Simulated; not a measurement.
# Run report: Al$_{3}$Ni$_{2}$Ru, geometry relaxation (part 1 of 2)

System: Al$_{3}$Ni$_{2}$Ru (12 atoms in the cell).
Method: DFT PBE, scalar-relativistic, plane waves, PAW, no spin polarisation.

The structure derives from an entry of the Crystallography Open Database. It belongs to a series of runs on one base structure; here: superlattice of 4 and 2 planes along [0 0 1]. Figures and captions count atoms from 1; the log counts them from 0 in places.

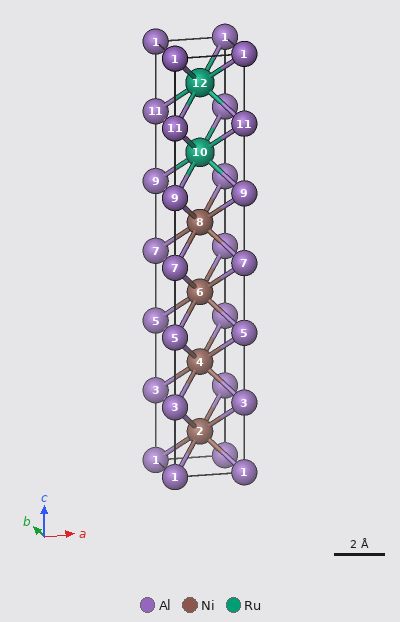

Fig. 1: The input geometry (ball-and-stick view of the cell of the calculation, seen slightly off an axis; atoms are numbered from 1 in the order of the input).

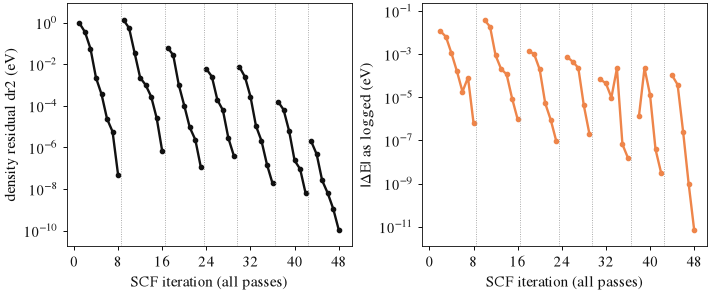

Fig. 2: Convergence of the self-consistent field: density residual dr2 and size of the energy change against the SCF iteration. The dotted lines part the SCF passes of the relaxation: geometry steps, rejected trials and re-solves on a re-selected basis. The 7 passes take 6 to 8 iterations each, 48 in all.

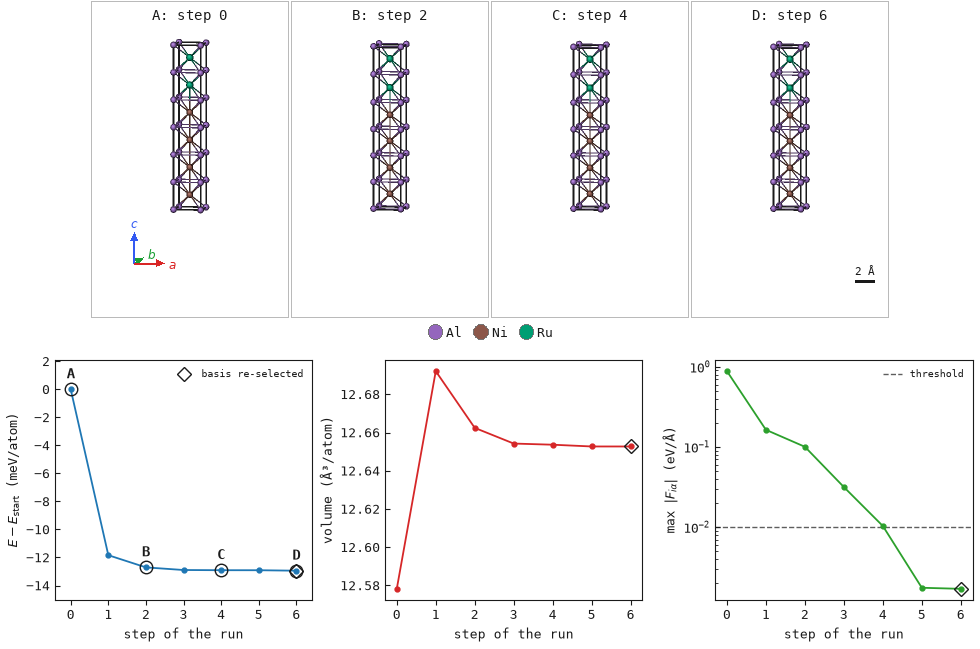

Fig. 3: Frames of the relaxation (ball-and-stick view of the cell of the calculation, seen slightly off an axis) above the curves, on which the letters mark them (the first geometry is step 0 here and step 1 in the log).

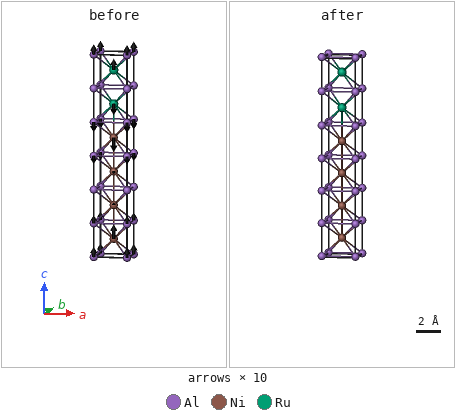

Fig. 4: Before (left) and after (right) the relaxation, at one scale (ball-and-stick view of the cell of the calculation, seen slightly off an axis). The black arrows give the displacements (without the part carried along by the change of the cell), magnified 10 times. The energy falls by 12.9 meV per atom in 5 geometry steps. Largest force component: 0.88 eV/Å at the start, 0.0017 eV/Å at the end. The pressure goes from 1.93 to 0.01 GPa. The largest moves relative to the cell, 0.13 Å, are those of Ni2 and Ni8. By element the largest moves are Ni 0.13 Å, Ru 0.10 Å, Al 0.09 Å. The drawn cell changes as follows: a = b 2.930 → 2.964 Å (+1.2 %), c 17.581 → 17.278 Å (−1.7 %); the volume changes by +0.6 %. Among the contacts that change: Ni2–Ni4 2.930 → 2.776 Å, Al3–Al5 2.930 → 2.811 Å, Ni4–Ni6 2.930 → 2.836 Å, Al1–Al3 2.930 → 2.859 Å. The space group stays P4/mmm (No. 123). A last SCF at the same geometry on a re-selected plane-wave basis shifts the energy by next to nothing (0.0 meV per atom). (Atoms are counted from 1 in the order of the input.)

The input and output of the run follow.

### Input file
```yaml
crystal:
  lattice:
    - [2.9301048218, 0.0, 0.0]
    - [0.0, 2.9301048218, 0.0]
    - [0.0, 0.0, 17.5806289311]
  atoms:
    - { symbol: Al, position: [0.0, 0.0, 0.0] }
    - { symbol: Ni, position: [0.5, 0.5, 0.0833333333] }
    - { symbol: Al, position: [0.0, 0.0, 0.1666666667] }
    - { symbol: Ni, position: [0.5, 0.5, 0.25] }
    - { symbol: Al, position: [0.0, 0.0, 0.3333333333] }
    - { symbol: Ni, position: [0.5, 0.5, 0.4166666667] }
    - { symbol: Al, position: [0.0, 0.0, 0.5] }
    - { symbol: Ni, position: [0.5, 0.5, 0.5833333333] }
    - { symbol: Al, position: [0.0, 0.0, 0.6666666667] }
    - { symbol: Ru, position: [0.5, 0.5, 0.75] }
    - { symbol: Al, position: [0.0, 0.0, 0.8333333333] }
    - { symbol: Ru, position: [0.5, 0.5, 0.9166666667] }
basis:
  ecutwfc: 420
kpoints:
  mp_grid: { grid: [12, 12, 2] }
hamiltonian:
  xc: pbe
scf:
  occupations: { method: gaussian, width: 0.1 }
output:
  forces: true
  stress: true
  eigenvalues: true
  populations: true
relax:
  adjacent_minimum: "off"
  f_tol: 0.01
  max_steps: 45
  cell: { stress_tol: 0.05 }
```

Launched with:
```bash
dft run input.yaml --threads 2 --pin off --max-ram 5120MiB --backend cpu --events-out ev --progress --plain --runs-dir out
```

### Log
```
Engine: dft, x86_64-unknown-linux-gnu
Pseudopotentials: kind: paw
Pseudopotential: Al, paw, valence charge 3, recommended cutoff 420 eV (normal), Al.paw
Pseudopotential: Ni, paw, valence charge 18, recommended cutoff 420 eV (normal), Ni.paw
Pseudopotential: Ru, paw, valence charge 16, recommended cutoff 420 eV (normal), Ru.paw
Functional definition: PBE
  parameter kappa = 0.804
  parameter beta = 0.06672455060314922
  exchange = pbe_x(kappa = kappa, mu = beta*pi^2/3)
  correlation = pbe_c(beta = beta)
Crystal: 12 atoms, lattice volume = 150.939 Å³
Basis set: ecut = 420 eV, 2879 PW (Γ), exchange–correlation on 40×40×240 points (8 copies of the dense FFT grid, shifted against one another)
Bands: 74, of which v1, the nominal top of the filled ones, is band 61 counted from 1 (60 counted from 0)
Symmetry: 16 space group operations
Space group: P4/mmm (ITA 123), of the structure as read, at distance tolerance 5.3e-5 Å
k-points: 56 of 288
Non-local potential: Al, projectors of the file, l = 0: 2, l = 1: 2, l = 2: 1
Non-local potential: Ni, projectors of the file, l = 0: 3, l = 1: 2, l = 2: 3, l = 3: 1
Non-local potential: Ru, projectors of the file, l = 0: 3, l = 1: 2, l = 2: 2, l = 3: 1
PAW form: soft (Blöchl's): semilocal exchange-correlation on the pseudo side does not see the compensation charge
PAW one-centre angular grid: Al, 110 points (default); XC on 64 Gauss nodes
PAW one-centre angular grid: Ni, 590 points (default); XC on 64 Gauss nodes
PAW one-centre angular grid: Ru, 590 points (default); XC on 64 Gauss nodes
Initial density: superposition of atomic densities (neutral atoms: chi_scale 0, normalization atom), corrected by the library's trained network
Initial wavefunctions: pseudopotential atomic-orbital guess
Functional: x = pbe(κ = 0.804, μ = 0.2195149727645171), c = pbe(β = 0.06672455060314922)
SCF iter   1: F=—  HF=-38348.990189 eV  |F-HF|=—  |Δ(HF+E_count)|=         —  Δρ=9.83e-3  dr2=9.42e-1  ethr=1.77e-3  ⟨swp⟩=8.2  Hψ=17957  notcnv=0  defer=47
preconditioner: auto → Kerker (q_TF=auto, 2.633 Å⁻¹)  [metal: Δε(μ)=0.017 eV  Ē_g=6.430 eV  σ=0.100 eV  W_gap=0.10  n_scr=50 (ndim 8)  ℏωp=26.0 eV  f_vac=0.000  D(μ)=6.39/eV (n_scr^D=50)]
SCF iter   2: F=—  HF=-38348.978356 eV  |F-HF|=—  |Δ(HF+E_count)|=   1.18e-2  Δρ=3.53e-3  dr2=3.57e-1  ethr=7.72e-4  ⟨swp⟩=1.0  Hψ=4817  notcnv=0  defer=56
SCF iter   3: F=—  HF=-38348.971917 eV  |F-HF|=—  |Δ(HF+E_count)|=   6.44e-3  Δρ=1.93e-3  dr2=5.63e-2  ethr=2.93e-4  ⟨swp⟩=1.0  Hψ=3835  notcnv=0  defer=56
SCF iter   4: F=—  HF=-38348.970801 eV  |F-HF|=—  |Δ(HF+E_count)|=   1.12e-3  Δρ=5.88e-4  dr2=2.23e-3  ethr=4.61e-5  ⟨swp⟩=1.0  Hψ=3838  notcnv=0  defer=56
SCF iter   5: F=—  HF=-38348.970641 eV  |F-HF|=—  |Δ(HF+E_count)|=   1.60e-4  Δρ=2.41e-4  dr2=3.63e-4  ethr=1.83e-6  ⟨swp⟩=1.6  Hψ=3967  notcnv=0  defer=56
SCF iter   6: F=—  HF=-38348.970623 eV  |F-HF|=—  |Δ(HF+E_count)|=   1.83e-5  Δρ=1.22e-4  dr2=2.38e-5  ethr=2.97e-7  ⟨swp⟩=1.6  Hψ=4157  notcnv=0  defer=56
SCF iter   7: F=—  HF=-38348.970706 eV  |F-HF|=—  |Δ(HF+E_count)|=   8.28e-5  Δρ=6.89e-5  dr2=5.75e-6  ethr=1.95e-8  ⟨swp⟩=2.0  Hψ=6392  notcnv=0  defer=60
SCF iter   8: F=-38348.970705 eV  HF=-38348.970705 eV  |F-HF|=2.49e-8  |Δ(HF+E_count)|=   6.70e-7  Δρ=5.06e-6  dr2=4.86e-8  ethr=8.20e-11  ⟨swp⟩=10.1  Hψ=22502  notcnv=0
SCF 1 converged in 8 iterations: F = -38348.970705 eV  dr2 = 4.86e-8
  greatest PAW one-centre occupation: 1.001 electrons in one spin orbital (limit 2), on the Ni atom at site 5 (counted from 0), in its partial waves of l = 1
relax step   1: F+E_penalty+E_count = -38348.97070496 eV  Δ(F+E_penalty+E_count) = +0.000e0 eV  max|allowed force component| = 8.821e-1 eV/Å  Δτ_max = 0.0000 Å  P = +1.929 GPa  Ω = 150.939 Å³  (8 SCF iters, dr2 threshold 1.00e-7 eV, accepted)
Crystal: 12 atoms, lattice volume = 152.305 Å³
Basis set: ecut = 420 eV, 2911 PW (Γ), exchange–correlation on 40×40×240 points (8 copies of the dense FFT grid, shifted against one another)
Initial density: handed on by an earlier stage of this run
Initial wavefunctions: those handed on with the density
iter 1 solved again at ethr=1.12e-3 eV; its pass at ethr=3.10e-3 eV (dr2=1.36e0 eV) is discarded
SCF iter   1: F=—  HF=-38349.171288 eV  |F-HF|=—  |Δ(HF+E_count)|=         —  Δρ=1.55e-2  dr2=1.35e0  ethr=1.12e-3  ⟨swp⟩=2.0  Hψ=20948  notcnv=0
preconditioner: auto → Kerker (q_TF=auto, 2.629 Å⁻¹)  [metal: Δε(μ)=0.010 eV  Ē_g=6.380 eV  σ=0.100 eV  W_gap=0.06  n_scr=50 (ndim 8)  ℏωp=25.9 eV  f_vac=0.000  D(μ)=7.11/eV (n_scr^D=60)]
SCF iter   2: F=—  HF=-38349.132776 eV  |F-HF|=—  |Δ(HF+E_count)|=   3.85e-2  Δρ=8.14e-3  dr2=5.53e-1  ethr=1.11e-3  ⟨swp⟩=1.1  Hψ=4157  notcnv=0
SCF iter   3: F=—  HF=-38349.113969 eV  |F-HF|=—  |Δ(HF+E_count)|=   1.88e-2  Δρ=1.55e-3  dr2=3.52e-2  ethr=4.54e-4  ⟨swp⟩=1.9  Hψ=4369  notcnv=0
SCF iter   4: F=—  HF=-38349.113086 eV  |F-HF|=—  |Δ(HF+E_count)|=   8.83e-4  Δρ=1.21e-3  dr2=2.29e-3  ethr=2.89e-5  ⟨swp⟩=1.0  Hψ=4144  notcnv=0
SCF iter   5: F=—  HF=-38349.112877 eV  |F-HF|=—  |Δ(HF+E_count)|=   2.08e-4  Δρ=4.97e-4  dr2=1.01e-3  ethr=1.88e-6  ⟨swp⟩=2.0  Hψ=6248  notcnv=0
SCF iter   6: F=—  HF=-38349.112760 eV  |F-HF|=—  |Δ(HF+E_count)|=   1.17e-4  Δρ=1.91e-4  dr2=2.78e-4  ethr=8.25e-7  ⟨swp⟩=1.0  Hψ=4144  notcnv=0
SCF iter   7: F=—  HF=-38349.112751 eV  |F-HF|=—  |Δ(HF+E_count)|=   8.82e-6  Δρ=6.16e-5  dr2=2.58e-5  ethr=2.28e-7  ⟨swp⟩=1.0  Hψ=4147  notcnv=0
SCF iter   8: F=-38349.112749 eV  HF=-38349.112750 eV  |F-HF|=7.28e-7  |Δ(HF+E_count)|=   9.69e-7  Δρ=2.34e-5  dr2=6.73e-7  ethr=9.84e-10  ⟨swp⟩=5.9  Hψ=18705  notcnv=0
SCF 2 converged in 8 iterations: F = -38349.112749 eV  dr2 = 6.73e-7
relax step   2: F+E_penalty+E_count = -38349.11274927 eV  Δ(F+E_penalty+E_count) = -1.420e-1 eV  max|allowed force component| = 1.636e-1 eV/Å  Δτ_max = 0.0992 Å  P = -0.603 GPa  Ω = 152.305 Å³  energy of the carried Pulay correction = -5.512e-4 eV  (8 SCF iters, dr2 threshold 1.20e-6 eV, accepted)
Crystal: 12 atoms, lattice volume = 151.949 Å³
Basis set: ecut = 420 eV, 2893 PW (Γ), exchange–correlation on 40×40×240 points (8 copies of the dense FFT grid, shifted against one another)
iter 1 solved again at ethr=5.29e-5 eV; its pass at ethr=3.10e-3 eV (dr2=6.45e-2 eV) is discarded
SCF iter   1: F=—  HF=-38349.125838 eV  |F-HF|=—  |Δ(HF+E_count)|=         —  Δρ=2.24e-3  dr2=6.29e-2  ethr=5.29e-5  ⟨swp⟩=2.2  Hψ=19903  notcnv=0
preconditioner: auto → Kerker (q_TF=auto, 2.630 Å⁻¹)  [metal: Δε(μ)=0.005 eV  Ē_g=6.407 eV  σ=0.100 eV  W_gap=0.03  n_scr=50 (ndim 8)  ℏωp=25.9 eV  f_vac=0.000  D(μ)=7.63/eV (n_scr^D=64)]
SCF iter   2: F=—  HF=-38349.124381 eV  |F-HF|=—  |Δ(HF+E_count)|=   1.46e-3  Δρ=1.22e-3  dr2=2.76e-2  ethr=5.15e-5  ⟨swp⟩=1.0  Hψ=4144  notcnv=0
SCF iter   3: F=—  HF=-38349.123387 eV  |F-HF|=—  |Δ(HF+E_count)|=   9.94e-4  Δρ=2.56e-4  dr2=1.04e-3  ethr=2.26e-5  ⟨swp⟩=1.0  Hψ=4144  notcnv=0
SCF iter   4: F=—  HF=-38349.123191 eV  |F-HF|=—  |Δ(HF+E_count)|=   1.96e-4  Δρ=2.20e-4  dr2=1.02e-4  ethr=8.52e-7  ⟨swp⟩=1.2  Hψ=4178  notcnv=0
SCF iter   5: F=—  HF=-38349.123186 eV  |F-HF|=—  |Δ(HF+E_count)|=   5.31e-6  Δρ=6.76e-5  dr2=9.13e-6  ethr=8.36e-8  ⟨swp⟩=2.0  Hψ=5576  notcnv=0
SCF iter   6: F=—  HF=-38349.123185 eV  |F-HF|=—  |Δ(HF+E_count)|=   9.05e-7  Δρ=1.70e-5  dr2=2.37e-6  ethr=9.84e-10  ⟨swp⟩=8.4  Hψ=19852  notcnv=0
SCF iter   7: F=-38349.123185 eV  HF=-38349.123185 eV  |F-HF|=1.14e-7  |Δ(HF+E_count)|=   9.47e-8  Δρ=9.52e-6  dr2=1.13e-7  ethr=9.84e-10  ⟨swp⟩=4.1  Hψ=12298  notcnv=0
SCF 3 converged in 7 iterations: F = -38349.123185 eV  dr2 = 1.13e-7
relax step   3: F+E_penalty+E_count = -38349.12318466 eV  Δ(F+E_penalty+E_count) = -1.044e-2 eV  max|allowed force component| = 1.005e-1 eV/Å  Δτ_max = 0.0164 Å  P = -0.193 GPa  Ω = 151.949 Å³  energy of the carried Pulay correction = -4.081e-4 eV  (7 SCF iters, dr2 threshold 1.20e-6 eV, accepted)
Crystal: 12 atoms, lattice volume = 151.851 Å³
Basis set: ecut = 420 eV, 2885 PW (Γ), exchange–correlation on 40×40×240 points (8 copies of the dense FFT grid, shifted against one another)
iter 1 solved again at ethr=5.13e-6 eV; its pass at ethr=3.10e-3 eV (dr2=6.26e-3 eV) is discarded
SCF iter   1: F=—  HF=-38349.126855 eV  |F-HF|=—  |Δ(HF+E_count)|=         —  Δρ=1.55e-3  dr2=5.96e-3  ethr=5.13e-6  ⟨swp⟩=2.1  Hψ=17977  notcnv=0
preconditioner: auto → Kerker (q_TF=auto, 2.631 Å⁻¹)  [metal: Δε(μ)=0.005 eV  Ē_g=6.411 eV  σ=0.100 eV  W_gap=0.03  n_scr=50 (ndim 8)  ℏωp=25.9 eV  f_vac=0.000  D(μ)=7.66/eV (n_scr^D=72)]
SCF iter   2: F=—  HF=-38349.126114 eV  |F-HF|=—  |Δ(HF+E_count)|=   7.41e-4  Δρ=7.63e-4  dr2=2.58e-3  ethr=4.88e-6  ⟨swp⟩=1.0  Hψ=4144  notcnv=0
SCF iter   3: F=—  HF=-38349.125667 eV  |F-HF|=—  |Δ(HF+E_count)|=   4.46e-4  Δρ=2.17e-4  dr2=1.94e-4  ethr=2.11e-6  ⟨swp⟩=2.0  Hψ=5438  notcnv=0
SCF iter   4: F=—  HF=-38349.125435 eV  |F-HF|=—  |Δ(HF+E_count)|=   2.33e-4  Δρ=1.50e-4  dr2=6.22e-5  ethr=1.59e-7  ⟨swp⟩=2.0  Hψ=5515  notcnv=0
SCF iter   5: F=—  HF=-38349.125430 eV  |F-HF|=—  |Δ(HF+E_count)|=   4.23e-6  Δρ=2.08e-5  dr2=2.79e-6  ethr=5.10e-8  ⟨swp⟩=1.1  Hψ=4151  notcnv=0
SCF iter   6: F=-38349.125430 eV  HF=-38349.125430 eV  |F-HF|=4.99e-7  |Δ(HF+E_count)|=   2.10e-7  Δρ=1.51e-5  dr2=3.90e-7  ethr=5.17e-10  ⟨swp⟩=7.4  Hψ=19277  notcnv=0
SCF 4 converged in 6 iterations: F = -38349.125430 eV  dr2 = 3.90e-7
relax step   4: F+E_penalty+E_count = -38349.12542959 eV  Δ(F+E_penalty+E_count) = -2.245e-3 eV  max|allowed force component| = 3.161e-2 eV/Å  Δτ_max = 0.0129 Å  P = -0.029 GPa  Ω = 151.851 Å³  energy of the carried Pulay correction = -3.685e-4 eV  (6 SCF iters, dr2 threshold 6.31e-7 eV, accepted)
Crystal: 12 atoms, lattice volume = 151.843 Å³
iter 1 solved again at ethr=6.14e-6 eV; its pass at ethr=3.10e-3 eV (dr2=7.49e-3 eV) is discarded
SCF iter   1: F=—  HF=-38349.125941 eV  |F-HF|=—  |Δ(HF+E_count)|=         —  Δρ=8.56e-4  dr2=7.47e-3  ethr=6.14e-6  ⟨swp⟩=1.2  Hψ=13155  notcnv=0
preconditioner: auto → Kerker (q_TF=auto, 2.631 Å⁻¹)  [metal: Δε(μ)=0.006 eV  Ē_g=6.411 eV  σ=0.100 eV  W_gap=0.04  n_scr=50 (ndim 8)  ℏωp=25.9 eV  f_vac=0.000  D(μ)=7.69/eV (n_scr^D=72)]
SCF iter   2: F=—  HF=-38349.125873 eV  |F-HF|=—  |Δ(HF+E_count)|=   6.79e-5  Δρ=3.39e-4  dr2=2.49e-3  ethr=6.12e-6  ⟨swp⟩=1.0  Hψ=4144  notcnv=0
SCF iter   3: F=—  HF=-38349.125828 eV  |F-HF|=—  |Δ(HF+E_count)|=   4.47e-5  Δρ=1.25e-4  dr2=2.82e-4  ethr=2.04e-6  ⟨swp⟩=1.0  Hψ=4144  notcnv=0
SCF iter   4: F=—  HF=-38349.125818 eV  |F-HF|=—  |Δ(HF+E_count)|=   9.82e-6  Δρ=5.72e-5  dr2=1.08e-5  ethr=2.31e-7  ⟨swp⟩=1.8  Hψ=4245  notcnv=0
SCF iter   5: F=—  HF=-38349.125597 eV  |F-HF|=—  |Δ(HF+E_count)|=   2.22e-4  Δρ=1.76e-5  dr2=2.07e-6  ethr=8.88e-9  ⟨swp⟩=2.0  Hψ=6771  notcnv=0
SCF iter   6: F=—  HF=-38349.125597 eV  |F-HF|=—  |Δ(HF+E_count)|=   6.62e-8  Δρ=8.03e-6  dr2=1.48e-7  ethr=1.69e-9  ⟨swp⟩=1.1  Hψ=4158  notcnv=0
SCF iter   7: F=-38349.125597 eV  HF=-38349.125597 eV  |F-HF|=1.98e-8  |Δ(HF+E_count)|=   1.56e-8  Δρ=3.71e-6  dr2=1.87e-8  ethr=5.12e-11  ⟨swp⟩=5.4  Hψ=16116  notcnv=0
the search or the solves at the SCF's close seem to have found levels that the self-consistency loop had missed (the run counts 1). By its estimate they hold under 1e-12 electrons; where the run keeps them, the occupations were computed again with them
SCF 5 converged in 7 iterations: F = -38349.125597 eV  dr2 = 1.87e-8
relax step   5: F+E_penalty+E_count = -38349.12559676 eV  Δ(F+E_penalty+E_count) = -1.672e-4 eV  max|allowed force component| = 1.032e-2 eV/Å  Δτ_max = 0.0025 Å  P = -0.004 GPa  Ω = 151.843 Å³  energy of the carried Pulay correction = -3.656e-4 eV  (7 SCF iters, dr2 threshold 6.24e-8 eV, accepted)
Crystal: 12 atoms, lattice volume = 151.832 Å³
iter 1 solved again at ethr=1.31e-7 eV; its pass at ethr=3.10e-3 eV (dr2=1.60e-4 eV) is discarded
SCF iter   1: F=—  HF=-38349.125857 eV  |F-HF|=—  |Δ(HF+E_count)|=         —  Δρ=1.71e-4  dr2=1.60e-4  ethr=1.31e-7  ⟨swp⟩=1.8  Hψ=13809  notcnv=0
preconditioner: auto → Kerker (q_TF=auto, 2.631 Å⁻¹)  [metal: Δε(μ)=0.004 eV  Ē_g=6.414 eV  σ=0.100 eV  W_gap=0.03  n_scr=50 (ndim 8)  ℏωp=25.9 eV  f_vac=0.000  D(μ)=7.70/eV (n_scr^D=72)]
SCF iter   2: F=—  HF=-38349.125856 eV  |F-HF|=—  |Δ(HF+E_count)|=   1.39e-6  Δρ=8.59e-5  dr2=6.56e-5  ethr=1.31e-7  ⟨swp⟩=1.0  Hψ=4144  notcnv=0
SCF iter   3: F=—  HF=-38349.125630 eV  |F-HF|=—  |Δ(HF+E_count)|=   2.26e-4  Δρ=3.21e-5  dr2=6.32e-6  ethr=5.38e-8  ⟨swp⟩=1.0  Hψ=4144  notcnv=0
SCF iter   4: F=—  HF=-38349.125617 eV  |F-HF|=—  |Δ(HF+E_count)|=   1.32e-5  Δρ=1.42e-5  dr2=2.36e-7  ethr=5.18e-9  ⟨swp⟩=1.7  Hψ=4319  notcnv=0
SCF iter   5: F=—  HF=-38349.125617 eV  |F-HF|=—  |Δ(HF+E_count)|=   3.86e-8  Δρ=4.37e-6  dr2=9.17e-8  ethr=1.94e-10  ⟨swp⟩=2.0  Hψ=6849  notcnv=0
SCF iter   6: F=-38349.125617 eV  HF=-38349.125617 eV  |F-HF|=6.29e-9  |Δ(HF+E_count)|=   3.25e-9  Δρ=2.08e-6  dr2=6.20e-9  ethr=5.46e-12  ⟨swp⟩=4.0  Hψ=15936  notcnv=0
SCF 6 converged in 6 iterations: F = -38349.125617 eV  dr2 = 6.20e-9
relax step   6: F+E_penalty+E_count = -38349.12561676 eV  Δ(F+E_penalty+E_count) = -1.999e-5 eV  max|allowed force component| = 1.750e-3 eV/Å  Δτ_max = 0.0009 Å  P = +0.011 GPa  Ω = 151.832 Å³  energy of the carried Pulay correction = -3.611e-4 eV  (6 SCF iters, dr2 threshold 6.66e-9 eV, accepted)
Initial wavefunctions: pseudopotential atomic-orbital guess (no wavefunctions were taken with the density)
iter 1 solved again at ethr=1.35e-6 eV; its pass at ethr=3.10e-3 eV (dr2=1.64e-3 eV) is discarded
```

Run time: the PBE cell relaxation behind this (12 atoms in its input) needed 2.2 min of wall time on 2 threads of AMD EPYC 7R43 (Zen 3), with a peak memory of 0.83 GiB. The host was shared with other jobs. The program was a development build.
